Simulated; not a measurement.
Related calculations, starting from Rb2CdSe2O6 (R-3m).

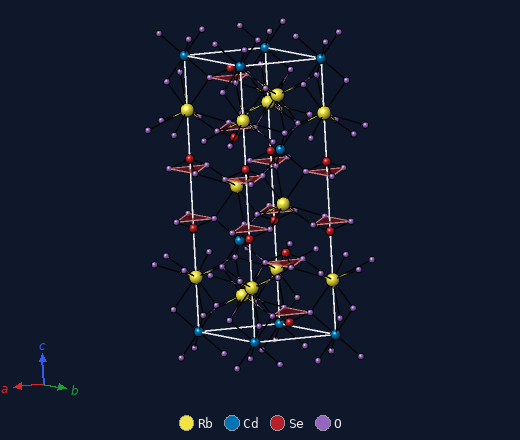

The structure (rubidium yellow, cadmium blue, selenium red, oxygen purple). Some periodic images of atoms are drawn too.

Symmetry: R-3m, No. 166, trigonal system. Conventional cell: a = 5.750 Å, b = 5.750 Å, c = 19.669 Å, α = 90.00°, β = 90.00°, γ = 120.00°. Nearest to Rb lie 9 O at 2.94 to 3.09 Å. Nearest to Cd lie 6 O at 2.34 Å. Nearest to Se lie 3 O at 1.72 Å. O has 1 Se at 1.72 Å and 1 Cd at 2.34 Å and 3 Rb at 2.94 to 3.09 Å nearest. Farther neighbours and most contacts between anions are not listed.

```xyz
11
Lattice="2.8752 1.6600 6.5562 -2.8752 1.6600 6.5562 0.0000 -3.3199 6.5562" Properties=species:S:1:pos:R:3 pbc="T T T"
Rb    0.0000    0.0000   15.7794
Rb    0.0000    0.0000    3.8891
Cd    0.0000    0.0000    0.0000
Se    0.0000    0.0000   12.3096
Se    0.0000    0.0000    7.3589
O     1.3464   -0.7773   11.5791
O     0.0000    1.5547   11.5791
O    -1.3464   -0.7773   11.5791
O    -1.3464    0.7773    8.0894
O     1.3464    0.7773    8.0894
O     0.0000   -1.5547    8.0894
```

Geometry: measured cell, ions relaxed with PBE. The runs that relaxed it are not among those shown.

Gaps on one mesh (4×4×4 mesh, 783 empty bands, screening to 150 eV, PAW set soft_1 files) as the start is changed. Program: an electronic-structure code.

| run | U (eV) | start gap (eV) | G0W0 gap (eV) |
| --- | --- | --- | --- |
| PBE | 0 | 3.882 | 5.801 |
| PBE+U(Cd-d,2) | 2 | 3.898 | 5.823 |
| PBE+U(Cd-d,5) | 5 | 3.913 | 5.853 |

Question: Fit the last column against U by a straight line and predict the withheld run, PBE+U(Cd-d,3) (U = 3). How good is the prediction?

Least squares: the means are x = 2.333 and y = 5.826 eV; Σ(x − x̄)(y − ȳ) = 0.132 and Σ(x − x̄)² = 12.67, so the slope is 0.01042.

G0W0: 5.802 +0.01042 x eV, with an r.m.s. residual of 0.001 eV. It predicts 5.833 eV; the run gave 5.834 eV, a miss of +0.001 eV, 2 % of the range of the series. The prediction is good.

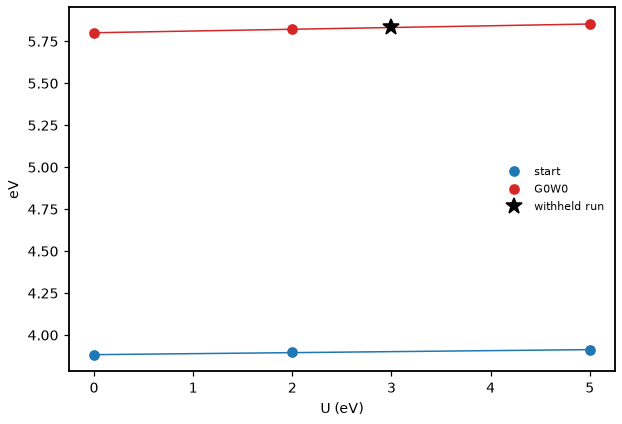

The fit and the withheld run.

The slopes are 0.006 (start) and 0.010 (G0W0) eV per unit.

Limits: not at the basis limit; d shell near the gap, gap tends to lie low; no spin-orbit coupling.

Measured cost of this study's runs, whether or not they are used above (G0W0, Rb2CdSe2O6, 11 atoms, k-mesh 4×4×4, cutoff 420 eV, 783 empty bands, screening cutoff 150 eV, contour deformation), all on 1 × NVIDIA H100 80GB HBM3 (shared by up to 3 runs) with 4 threads of AMD EPYC 7R13 (Zen 3), shared host:

| level | runs | wall time |
| --- | --- | --- |
| PBE | 1 | 1.8 min |
| PBE+U | 3 | 1.9 to 2.6 min each |

[Paths, hosts, dates, memory and timing lines, banners, echoed tables and standing remarks are left out of the program output.]

[Logs are printed without paths, hosts, clocks, repeated set-up lines and the standing remarks that a program may print on its own settings, such as how far it seeks lower states.]

[Runs of the session that timed out or met a known fault of the program may be left out.]

[Cells called generated may have been cut or substituted from an entry of the Crystallography Open Database or the Materials Project.]

[Hosts, paths, dates, database ids (printed as entryN), source tags and the programs' standing remarks are cut or masked in the printed files.]
